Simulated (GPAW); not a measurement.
# Core-hole calculation of the O K edge in NaHO (P2_1)

Aim: the near-edge shape at the O K edge of NaHO (P2_1), and what the core hole does to it.

Main program and level: GPAW 26.7.0; X-ray absorption from dipole matrix elements to empty bands, plane-wave PAW LDA.

### 1. The structure

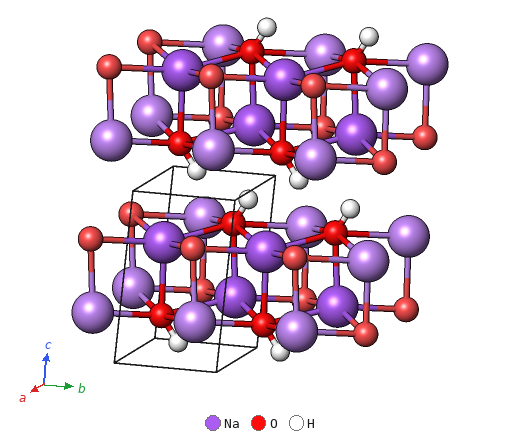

The cell as given, slightly off an axis (sodium purple, oxygen red, hydrogen white). 1×2×2 cells are drawn. Some periodic images of atoms are drawn too.

Coordinates:

```xyz
6
Lattice="3.4259 0.0000 0.0000 0.0000 3.3464 0.0000 -1.5746 0.0000 5.0557" Properties=species:S:1:pos:R:3 pbc="T T T"
Na    1.7862    0.9926    3.5106
Na    0.0651    2.6658    1.5451
O     1.7984    0.9163    1.2069
O     0.0528    2.5895    3.8488
H     1.7336    1.4375    0.3870
H     0.1177    3.1107    4.6687
```

### 2. Ground state of the crystal

The ground state comes first: it tells whether the system has a gap, which decides how the excited electron is treated.

Contents of scf.py:

```python
import numpy as np
from ase import Atoms
from ase.parallel import parprint, paropen
from gpaw import GPAW, PW, FermiDirac, Mixer, MixerDif, setup_paths
from gpaw.test import gen
setup_paths.insert(0, '.')
gen('O', name='nch1s', xcname='LDA', corehole=(1, 0, 0), write_xml=True)
from gpaw.mpi import world
world.barrier()

atoms = Atoms('Na2O2H2',
    cell=[[3.42586997, 0, 0],
     [0, 3.3464428, 0],
     [-1.57462326, 0, 5.05565968]],
    scaled_positions=[[0.84053563, 0.29660335, 0.69438083],
     [0.15946437, 0.79660335, 0.30561917],
     [0.63467916, 0.27380271, 0.23872416],
     [0.36532084, 0.77380271, 0.76127584],
     [0.54120049, 0.42955394, 0.07654379],
     [0.45879951, 0.92955394, 0.92345621]],
    pbc=True)
atoms.calc = calc = GPAW(legacy_gpaw=True, mode=PW(500), xc='LDA', setups={2: 'nch1s'},
    kpts={'size': (8, 7, 5), 'gamma': True}, occupations=FermiDirac(0.05),
    charge=0, mixer=Mixer(0.1, 5, 50), maxiter=150,
    convergence={'density': 0.0001}, txt='scf.txt')
energy = atoms.get_potential_energy() + calc.get_reference_energy()
ef = calc.get_fermi_level()
out = dict(energy=energy, fermi=ef, forces=atoms.get_forces().tolist())
parprint(f'all-electron energy {energy:.4f} eV, Fermi level {ef:.4f} eV')
ev = np.array([[calc.get_eigenvalues(k, s) for k in range(len(calc.get_ibz_k_points()))] for s in range(calc.get_number_of_spins())])
out['homo'], out['lumo'], out['counts'] = ev[ev < ef].max(), ev[ev > ef].min(), sorted(set((ev < ef).sum((0, 2)).tolist()))
out['filled'] = (ev[:, 0] < ef).sum(1).tolist()
import json
with paropen('out.json', 'w') as f:
    json.dump(out, f)
```

The run is started by

```console
$ OMP_NUM_THREADS=1 mpirun -n 4 gpaw python scf.py
```

Numbers of over 12 decimals in the logs are rounded to 6 here.

The log of the run:

```text
Input parameters:
  convergence: {density: 0.0001}
  kpts: {gamma: True,
         size: (8, 7, 5)}
  maxiter: 150
  mixer: {backend: pulay,
          beta: 0.1,
          method: separate,
          nmaxold: 5,
          weight: 50}
  mode: {ecut: 500.0,
         name: pw}
  occupations: {fixmagmom: False,
                name: fermi-dirac,
                width: 0.05}
  setups: {2: nch1s}

Initialize ...

[... PAW data sets ...]

Reference energy: -12877.491142  # eV

Spin-paired calculation

[... convergence settings ...]
Symmetries present (total): 1
  [... symmetry matrices ...]

280 k-points: 8 x 7 x 5 Monkhorst-Pack grid + [1/16,0.000000,0.000000]
141 k-points in the irreducible part of the Brillouin zone
       k-points in crystal coordinates                weights
   0:     0.00000000    0.00000000    0.00000000          1/280
   1:     0.00000000    0.00000000    0.20000000          2/280
   2:     0.00000000    0.00000000    0.40000000          2/280
   3:     0.00000000    0.14285714   -0.40000000          2/280
   4:     0.00000000    0.14285714   -0.20000000          2/280
   5:     0.00000000    0.14285714    0.00000000          2/280
   6:     0.00000000    0.14285714    0.20000000          2/280
   7:     0.00000000    0.14285714    0.40000000          2/280
   8:     0.00000000    0.28571429   -0.40000000          2/280
   9:     0.00000000    0.28571429   -0.20000000          2/280
          ...
 140:     0.50000000    0.42857143    0.40000000          2/280

Wave functions: Plane wave expansion
  Cutoff energy: 500.000 eV
  Number of coefficients (min, max): 1457, 1488
  Pulay-stress correction: 0.000000 eV/Ang^3 (de/decut=0.000000)
  Using FFTW library
  Wavefunction extrapolation:
    Improved wavefunction reuse through dual PAW basis

Occupation numbers: Fermi-Dirac:
  width: 0.0500  # eV

Eigensolver
   Davidson(niter=2)

Densities:
  Coarse grid: 18*18*28 grid
  Fine grid: 36*36*56 grid
  Total Charge: 0.000000

Density mixing:
  Method: separate
  Backend: pulay
  Linear mixing parameter: 0.1
  old densities: 5
  Width of damping distribution: 1.1
  Damping of long wavelength oscillations: 50

[... Hamiltonian set-up ...]
Number of atoms: 6
Number of atomic orbitals: 24
Number of bands in calculation: 21
Number of valence electrons: 28
Bands to converge: occupied

... initialized

Initializing position-dependent things.

Density initialized from atomic densities
Creating initial wave functions:
  21 bands from LCAO basis set

         H
        O
           Na

        Na
           O
            H

Atomic positions and initial magnetic moments

Positions:
   0 Na     1.786178    0.992566    3.510553    ( 0.0000,  0.0000,  0.0000)
   1 Na     0.065069    2.665788    1.545107    ( 0.0000,  0.0000,  0.0000)
   2 O      1.798428    0.916265    1.206908    ( 0.0000,  0.0000,  0.0000)
   3 O      0.052819    2.589487    3.848752    ( 0.0000,  0.0000,  0.0000)
   4 H      1.733555    1.437478    0.386979    ( 0.0000,  0.0000,  0.0000)
   5 H      0.117692    3.110699    4.668680    ( 0.0000,  0.0000,  0.0000)

Unit cell:
           periodic     x           y           z      points  spacing
  1. axis:    yes    3.425870    0.000000    0.000000    18     0.1817
  2. axis:    yes    0.000000    3.346443    0.000000    18     0.1859
  3. axis:    yes   -1.574623    0.000000    5.055660    28     0.1806

  Lengths:   3.425870   3.346443   5.295199
  Angles:   90.000000 107.299593  90.000000

Effective grid spacing dv^(1/3) = 0.1856

iter:   1   -31.865973
iter:   2   -30.594215   -1.31  -0.97
iter:   3   -29.304343   -1.22  -1.07
iter:   4   -29.204635   -2.44  -1.36
iter:   5   -29.176792   -2.80  -1.63
iter:   6   -29.176607   -3.47  -2.54
iter:   7   -29.174458c  -3.75  -2.47
iter:   8   -29.174476c  -5.18  -3.08
iter:   9   -29.174143c  -4.58  -3.07
iter:  10   -29.174141c  -6.46  -3.81
iter:  11   -29.174142c  -7.01  -4.03c
iter:  12   -29.174140c  -6.49  -4.18c
iter:  13   -29.174139c  -7.47c -4.21c

Converged after 13 iterations.

Dipole moment: (0.000000, 1.696952, -0.000000) |e|*Ang

Energy contributions relative to reference atoms: (reference = -12877.491142)

Kinetic:        +26.946842
Potential:      -25.702024
External:        +0.000000
XC:             -30.408012
Entropy (-ST):   -0.000000
Local:           -0.010945
SIC:             +0.000000
--------------------------
Free energy:    -29.174139
Extrapolated:   -29.174139

Showing only first 2 kpts
 Kpt  Band  Eigenvalues  Occupancy
  0    12     -0.41550    2.00000
  0    13     -0.25587    2.00000
  0    14      3.32910    0.00000
  0    15      9.09112    0.00000

  1    12     -0.44759    2.00000
  1    13     -0.18532    2.00000
  1    14      3.77898    0.00000
  1    15      7.90613    0.00000

Fermi level: 0.94703

Gap: 3.424 eV
Transition (v -> c):
  (s=0, k=2, n=13, [0.00, 0.00, 0.40]) -> (s=0, k=0, n=14, [0.00, 0.00, 0.00])
Direct/indirect transitions are different
Direct gap: 3.585 eV
Transition at: (s=0, k=0, n=13, [0.00, 0.00, 0.00])

Forces in eV/Ang:
  0 Na   -0.00005    0.03153   -0.06010
  1 Na    0.00005    0.03153    0.06010
  2 O     0.04724   -0.47741    0.58664
  3 O    -0.04724   -0.47741   -0.58664
  4 H    -0.05190    0.44789   -0.70707
  5 H     0.05190    0.44789    0.70707
Scalar-relativistic atomic LDA calculation for O (Oxygen, Z=8)
Core hole in 1s state (1s occupation: 2.0)
300 radial gridpoints.
|------------------------------------------------|
|------------------------------------------------|
[... the atom generator's iteration count ...]

Energy contributions:
-------------------------
Kinetic:      +74.266897
XC:            -7.772280
Potential:   -141.018865
-------------------------
Total:        -74.524248

state      eigenvalue         ekin         rmax
-----------------------------------------------
1s^2.0 :   -18.772897    28.821965        0.130
2s^2.0 :    -0.872866     3.204810        0.874
2p^4.0 :    -0.337925     2.553337        0.813
-----------------------------------------------
(units: Bohr and Hartree)

Generating PAW setup
Kinetic energy of the core from tauc = 57.689706
Cutoffs:
rc(s)=1.300
rc(p)=1.130
rc(d)=1.170
rc(vbar)=1.300
rc(comp)=1.260
rc(nct)=1.300

Kinetic energy of the core states: 57.643930
Charge: 0.0
Core electrons: 2.0
Valence electrons: 6.0
Pseudo-core charge: 0.000776
Shape function alpha=6.299
Pseudo-electron charge 5.666261
state    eigenvalue         norm
--------------------------------
2s(2) :    -0.872866     1.079797
*s    :     0.127134
2p(4) :    -0.337925     0.876472
*p    :     0.662075
*d    :     0.000000
--------------------------------

Diagonalizing with gridspacing h=0.050

state   all-electron     PAW
-------------------------------
2s:      -0.872866    -0.873954
2p:      -0.337925    -0.341740
*d:                    0.050276
*f:                    0.077289
-------------------------------
all-electron energy -12906.6653 eV, Fermi level 0.9470 eV
```

Run time: 20 s. Hardware: 4 MPI ranks of Arm Neoverse V2, shared host; peak memory 0.21 GiB.

The mesh shows a gap of 3.42 eV, so the hole is first treated in a charged cell, without the excited electron.

### 3. Spectrum without a core hole, O atom 3

This cheap baseline ignores the attraction of the hole: it shows the absorber's empty states as they are in the ground state. The data set with a hole of occupation 0 only carries the core orbital.

The absorber has 1 H at 0.97 Å, 3 Na at 2.30 to 2.38 Å and 2 Na at 2.46 to 2.49 Å (6-fold, site symmetry 1).

Contents of xas.py:

```python
import numpy as np
from ase import Atoms
from ase.parallel import parprint, paropen
from gpaw import GPAW, PW, FermiDirac, Mixer, MixerDif, setup_paths
from gpaw.test import gen
setup_paths.insert(0, '.')
gen('O', name='nch1s', xcname='LDA', corehole=(1, 0, 0), write_xml=True)
from gpaw.mpi import world
world.barrier()

atoms = Atoms('Na2O2H2',
    cell=[[3.42586997, 0, 0],
     [0, 3.3464428, 0],
     [-1.57462326, 0, 5.05565968]],
    scaled_positions=[[0.84053563, 0.29660335, 0.69438083],
     [0.15946437, 0.79660335, 0.30561917],
     [0.63467916, 0.27380271, 0.23872416],
     [0.36532084, 0.77380271, 0.76127584],
     [0.54120049, 0.42955394, 0.07654379],
     [0.45879951, 0.92955394, 0.92345621]],
    pbc=True)
atoms.calc = calc = GPAW(legacy_gpaw=True, mode=PW(500), xc='LDA', setups={2: 'nch1s'},
    kpts={'size': (8, 7, 5), 'gamma': True}, occupations=FermiDirac(0.02),
    charge=0, mixer=Mixer(0.1, 5, 50), maxiter=150,
    convergence={'density': 0.0001}, txt='scf.txt')
energy = atoms.get_potential_energy() + calc.get_reference_energy()
ef = calc.get_fermi_level()
out = dict(energy=energy, fermi=ef, forces=atoms.get_forces().tolist())
parprint(f'all-electron energy {energy:.4f} eV, Fermi level {ef:.4f} eV')
ev = np.array([[calc.get_eigenvalues(k, s) for k in range(len(calc.get_ibz_k_points()))] for s in range(calc.get_number_of_spins())])
out['homo'], out['lumo'], out['counts'] = ev[ev < ef].max(), ev[ev > ef].min(), sorted(set((ev < ef).sum((0, 2)).tolist()))
out['filled'] = (ev[:, 0] < ef).sum(1).tolist()

from ase.units import Ha
from gpaw.xas import dipole_matrix_elements
nb = int(calc.get_number_of_electrons() / 2) + 38
top = nb
nscf = calc.fixed_density(kpts={'size': (6, 6, 4), 'gamma': True},
    convergence={'eigenstates': 1.0}, txt='nscf.txt')
nscf.diagonalize_full_hamiltonian(nbands=nb)
cell = atoms.cell.array
ops = [cell.T @ U.T @ np.linalg.inv(cell.T) for U in nscf.wfs.kd.symmetry.op_scc]
filled = [14]  # bands filled in the ground state, by spin
E = np.arange(-25, 34, 0.1)
fwhm = np.interp(E, [4, 25], [0.9, 3.5])
Y, X, zero, highest = 0, 0, 1e9, 1e9
for spin in range(nscf.get_number_of_spins()):
    wfs = nscf.wfs
    A = dipole_matrix_elements(wfs.setups[2])
    eps = np.zeros((wfs.kd.nibzkpts, nb))
    d = np.zeros((3, A.shape[1], wfs.kd.nibzkpts, nb), complex)
    for kpt in wfs.kpt_u:
        if kpt.s == spin and 2 in kpt.P_ani:
            eps[kpt.k] = kpt.eps_n * Ha
            d[:, :, kpt.k] = (kpt.weight * wfs.nspins / 2) ** 0.5 * np.inner(A, kpt.P_ani[2])
    world.sum(eps)
    world.sum(d)
    T = np.einsum('amkn,bmkn->abkn', d, d.conj()).real
    T = sum(np.einsum('ai,ijkn,bj->abkn', R, T, R) for R in ops) / len(ops)
    empty = np.ones_like(eps, bool) & (np.arange(nb) >= filled[spin])
    zero, highest = min(zero, eps[empty].min()), min(highest, eps[:, top - 1].min())
    lines = [(eps, T, empty)] if spin == 0 else lines + [(eps, T, empty)]
for eps, T, empty in lines:
    f = np.einsum('aakn->akn', T).reshape(3, -1)
    x = eps.ravel() - zero
    w = np.interp(x, E, fwhm) / 2.35482
    g = np.exp(-0.5 * ((E[:, None] - x) / w) ** 2) / (w * (2 * np.pi) ** 0.5)
    Y = Y + (f * empty.ravel()) @ g.T
    X = X + (f * ~empty.ravel()) @ g.T
out.update(E=E.round(2).tolist(), xas=Y.tolist(), xes=X.tolist(), zero=zero, valid=highest - zero, nk=len(eps), nb=nb)
for i in range(0, len(E), 10):
    parprint(f'{E[i]:7.2f}', *(f'{v:10.3e}' for v in Y[:, i]))
import json
with paropen('out.json', 'w') as f:
    json.dump(out, f)
```

The run is started by

```console
$ OMP_NUM_THREADS=1 mpirun -n 4 gpaw python xas.py
```

The log of the run:

```text
Input parameters:
  convergence: {density: 0.0001}
  kpts: {gamma: True,
         size: (8, 7, 5)}
  maxiter: 150
  mixer: {backend: pulay,
          beta: 0.1,
          method: separate,
          nmaxold: 5,
          weight: 50}
  mode: {ecut: 500.0,
         name: pw}
  occupations: {fixmagmom: False,
                name: fermi-dirac,
                width: 0.02}
  setups: {2: nch1s}

Initialize ...

[...]
*p    :     0.662075
*d    :     0.000000
--------------------------------

Diagonalizing with gridspacing h=0.050

state   all-electron     PAW
-------------------------------
2s:      -0.872866    -0.873954
2p:      -0.337925    -0.341740
*d:                    0.050276
*f:                    0.077289
-------------------------------
all-electron energy -12906.6653 eV, Fermi level 0.3520 eV
[...]
32.00  4.711e-05  6.679e-05  5.760e-05
  33.00  4.872e-05  6.600e-05  5.692e-05
[key lines of the parts left out:]
Converged after 13 iterations.
Dipole moment: (0.000000, 1.696952, -0.000000) |e|*Ang
Free energy:    -29.174139
Fermi level: 0.35202
```

Run time: 2.3 min. Hardware: 4 MPI ranks; peak memory 0.46 GiB; 9.4 min of CPU time.

The O K spectrum, O atom 3, no core hole (energy from the lowest empty level; intensity scaled to a mean of 1 over the first 20 eV; polarised curves are means over the symmetry-equivalent atoms):

```csv
E (eV),isotropic,ε ∥ x,ε ∥ y,ε ∥ z
-2.0,0.00,0.00,0.00,0.00
-0.5,0.00,0.00,0.00,0.00
1.0,0.16,0.14,0.14,0.19
2.5,0.61,0.65,0.60,0.59
4.0,1.28,1.64,1.03,1.15
5.5,1.46,1.22,1.36,1.80
7.0,2.45,1.81,2.64,2.90
8.5,1.33,0.78,1.79,1.42
10.0,0.89,0.76,1.03,0.86
11.5,0.85,1.12,0.60,0.83
13.0,1.02,1.13,0.90,1.04
14.5,0.90,0.72,0.88,1.10
16.0,0.76,0.65,0.67,0.95
17.5,0.68,0.73,0.58,0.72
19.0,0.89,1.05,0.87,0.74
20.5,1.10,1.26,1.06,0.98
22.0,1.05,1.09,1.00,1.06
23.5,0.94,0.81,0.95,1.07
25.0,0.89,0.68,0.86,1.14
26.5,0.77,0.60,0.67,1.05
28.0,0.60,0.47,0.53,0.80
29.5,0.55,0.44,0.58,0.63
31.0,0.61,0.50,0.71,0.63
```

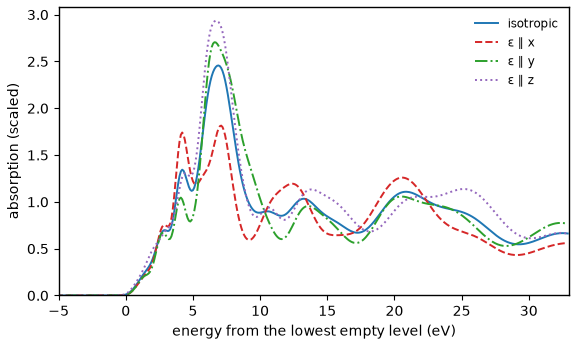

The O K edge, O atom 3, no core hole: main maxima at 4.2, 6.9 and 20.9 eV.

Main maxima below 24 eV (height): 4.2 eV (1.34), 6.9 eV (2.46), 13.2 eV (1.03) and 20.9 eV (1.11). A K edge sees empty p states on the absorber.

The same matrix elements for filled bands give the O K emission of O atom 3 (ground-state approximation; energy from the lowest empty level, largest value 1):

```
E (eV)  emission
 -24.0      0.00
 -22.5      0.00
 -21.0      0.01
 -19.5      0.01
 -18.0      0.00
 -16.5      0.00
 -15.0      0.00
 -13.5      0.00
 -12.0      0.00
 -10.5      0.00
  -9.0      0.03
  -7.5      0.27
  -6.0      0.02
  -4.5      0.84
  -3.0      0.07
  -1.5      0.00
   0.0      0.00
   1.5      0.00
   3.0      0.00
```

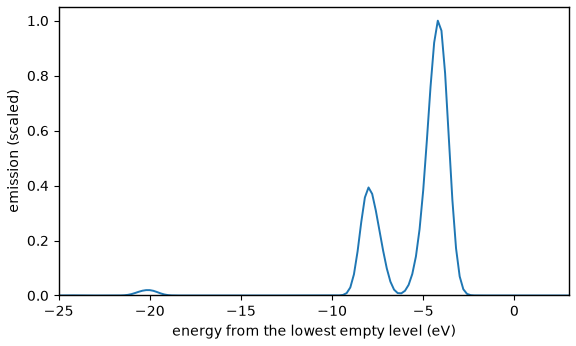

X-ray emission from the filled bands.

Emission maxima: -8.0 eV (0.39) and -4.2 eV (1.00).

### 4. Supercell without a hole, the energy reference

The photon energy needs a difference of total energies, so the cell and mesh of the coming hole run are first run without a hole.

Contents of scf.py:

```python
import numpy as np
from ase import Atoms
from ase.parallel import parprint, paropen
from gpaw import GPAW, PW, FermiDirac, Mixer, MixerDif, setup_paths
from gpaw.test import gen
setup_paths.insert(0, '.')
gen('O', name='nch1s', xcname='LDA', corehole=(1, 0, 0), write_xml=True)
from gpaw.mpi import world
world.barrier()

atoms = Atoms('Na8O8H8',
    cell=[[-1.85124672, 3.3464428, -5.05565968],
     [1.85124672, 3.3464428, 5.05565968],
     [5.00049323, 0, -5.05565968]],
    scaled_positions=[[0.76457256, 0.53203079, 0.0730774],
     [0.26457256, 0.03203079, 0.0730774],
     [0.51457256, 0.78203079, 0.5730774],
     [0.01457256, 0.28203079, 0.5730774],
     [0.28203079, 0.51457256, 0.9269226],
     [0.78203079, 0.01457256, 0.9269226],
     [0.03203079, 0.76457256, 0.4269226],
     [0.53203079, 0.26457256, 0.4269226],
     [0.91855053, 0.35525218, 0.1979775],
     [0.41855053, 0.85525218, 0.1979775],
     [0.66855053, 0.60525218, 0.6979775],
     [0.16855053, 0.10525219, 0.6979775],
     [0.10525218, 0.66855053, 0.8020225],
     [0.60525218, 0.16855052, 0.8020225],
     [0.85525218, 0.91855053, 0.3020225],
     [0.35525218, 0.41855052, 0.3020225],
     [0.0603409, 0.36921304, 0.23232835],
     [0.5603409, 0.86921304, 0.23232835],
     [0.8103409, 0.61921304, 0.73232835],
     [0.3103409, 0.11921304, 0.73232835],
     [0.11921304, 0.8103409, 0.76767165],
     [0.61921304, 0.3103409, 0.76767165],
     [0.86921304, 0.0603409, 0.26767165],
     [0.36921304, 0.5603409, 0.26767165]],
    pbc=True)
atoms.calc = calc = GPAW(legacy_gpaw=True, mode=PW(500), xc='LDA', setups={8: 'nch1s'},
    kpts={'size': (3, 3, 3), 'gamma': True}, occupations=FermiDirac(0.02),
    charge=0, mixer=Mixer(0.1, 5, 50), maxiter=150,
    convergence={'density': 0.0001}, txt='scf.txt')
energy = atoms.get_potential_energy() + calc.get_reference_energy()
ef = calc.get_fermi_level()
out = dict(energy=energy, fermi=ef, forces=atoms.get_forces().tolist())
parprint(f'all-electron energy {energy:.4f} eV, Fermi level {ef:.4f} eV')
ev = np.array([[calc.get_eigenvalues(k, s) for k in range(len(calc.get_ibz_k_points()))] for s in range(calc.get_number_of_spins())])
out['homo'], out['lumo'], out['counts'] = ev[ev < ef].max(), ev[ev > ef].min(), sorted(set((ev < ef).sum((0, 2)).tolist()))
out['filled'] = (ev[:, 0] < ef).sum(1).tolist()
import json
with paropen('out.json', 'w') as f:
    json.dump(out, f)
```

The run is started by

```console
$ OMP_NUM_THREADS=1 mpirun -n 4 gpaw python scf.py
```

The log of the run:

```text
Input parameters:
  convergence: {density: 0.0001}
  kpts: {gamma: True,
         size: (3, 3, 3)}
  maxiter: 150
  mixer: {backend: pulay,
          beta: 0.1,
          method: separate,
          nmaxold: 5,
          weight: 50}
  mode: {ecut: 500.0,
         name: pw}
  occupations: {fixmagmom: False,
                name: fermi-dirac,
                width: 0.02}
  setups: {8: nch1s}

Initialize ...

[...]
--------------------------------
2s(2) :    -0.872866     1.079797
*s    :     0.127134
2p(4) :    -0.337925     0.876472
*p    :     0.662075
*d    :     0.000000
--------------------------------

Diagonalizing with gridspacing h=0.050

state   all-electron     PAW
-------------------------------
2s:      -0.872866    -0.873954
2p:      -0.337925    -0.341740
*d:                    0.050276
*f:                    0.077289
-------------------------------
all-electron energy -51626.6546 eV, Fermi level 0.3611 eV
[key lines of the parts left out:]
Converged after 14 iterations.
Dipole moment: (-0.000001, -1.214596, 0.000001) |e|*Ang
Free energy:   -116.690045
Fermi level: 0.36108
```

Run time: 47 s. Hardware: 4 MPI ranks; peak memory 0.37 GiB; 3.1 min of CPU time.

Reference energy: -51626.655 eV with the cores included.

(Continued in part 2 of 2.)

[Banner, clock and machine lines of the logs are left out without a mark of their own.]

[Logs are printed without paths, hosts, clocks, repeated set-up lines and the standing remarks that a program may print on its own settings, such as how far it seeks lower states.]

[Hosts, paths, dates, database ids (printed as entryN), source tags and the programs' standing remarks are cut or masked in the printed files.]

[Lists of maxima count a maximum above −3 eV only where it reaches 4 % of the highest in the window and stands out from its surroundings by 2 % of it (1.5 % where it reaches 55 %); shoulders and weaker maxima are passed over, and of the rest the first, up to two pre-edge ones and the few strongest are named.]
